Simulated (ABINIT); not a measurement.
HgS (Cinnabar), treated twice.

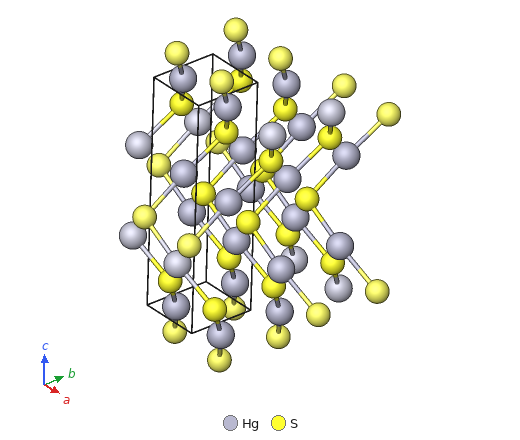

The structure (mercury light grey, sulfur yellow). 2×2×1 cells are drawn. Some periodic images of atoms are drawn too.

```xyz
6
Lattice="4.1450 0.0000 0.0000 -2.0725 3.5897 0.0000 0.0000 0.0000 9.4960" Properties=species:S:1:pos:R:3 pbc="T T T"
Hg    2.9836    0.0000    6.3307
Hg   -1.4918    2.5838    3.1653
Hg    0.5807    1.0058    0.0000
S     2.0265    0.0000    1.5827
S    -1.0132    1.7550    7.9133
S     1.0593    1.8347    4.7480
```

The cell and positions come from the Crystallography Open Database and are kept as given unless a step says otherwise. Spin-orbit coupling is left out unless a run names it.

The first (ABINIT, G0W0 on PBE, norm-conserving files, 3×3×2 mesh, 303 bands, screening to 130.6 eV, Godby-Needs plasmon pole) moved the gap on the mesh from 1.44 eV to 2.30 eV.

What gap does the second give (ABINIT, evGW0 on PBE, norm-conserving files, 3×3×2 mesh, 303 bands, screening to 130.6 eV, Godby-Needs plasmon pole, carried to self-consistency)?

2.40 eV, that is +0.09 eV from the first. Updating the levels in G widens the gap a little.

The 3×3×2 mesh is coarse for this cell, which bears on the long-range parts of exchange and screening.

The many-body steps are scalar-relativistic: spin-orbit coupling is not in them.

Measured cost of this study's runs, whether or not they are used above (ABINIT, PBE, HgS, 6 atoms, cutoff 29 Ha), all on 16 MPI ranks of Arm Neoverse N1, shared host:

| run | k-mesh | bands | screening cutoff | frequencies | runs | wall time |
| --- | --- | --- | --- | --- | --- | --- |
| SCF | 6×6×2 | – | – | – | 1 | 45 s |
| states at fixed density | 3×3×2 | 311 | – | – | 1 | 4.5 min |
| screening | 3×3×2 | 303 | 4.8 Ha | plasmon pole | 1 | 4.6 min |
| G0W0 self-energy | 3×3×2 | 303 | 4.8 Ha | plasmon pole | 1 | 20 s |
| evGW0 self-energy, one cycle | 3×3×2 | 303 | 4.8 Ha | plasmon pole | 4 | 13 to 14 min each |

Each time is that of one step. Some steps read the files of earlier runs, which need not all be listed here.

[Paths, hosts, dates, memory and timing lines, banners, echoed tables and standing remarks are left out of the program output.]

[Logs are printed without paths, hosts, clocks, repeated set-up lines and the standing remarks that a program may print on its own settings, such as how far it seeks lower states.]

[Runs of the session that timed out or met a known fault of the program may be left out.]

[Hosts, paths, dates, database ids (printed as entryN), source tags and the programs' standing remarks are cut or masked in the printed files.]

[G0W0 gaps are taken among the corrected bands and points alone; a level outside them can change the order at an edge.]

[Where the unnamed code stands beside ABINIT at settings called matched, ABINIT's density can come from a denser mesh and the files from another edition; pairs whose starting gaps differed by over 0.03 eV were left out, so agreement reads better than it is.]
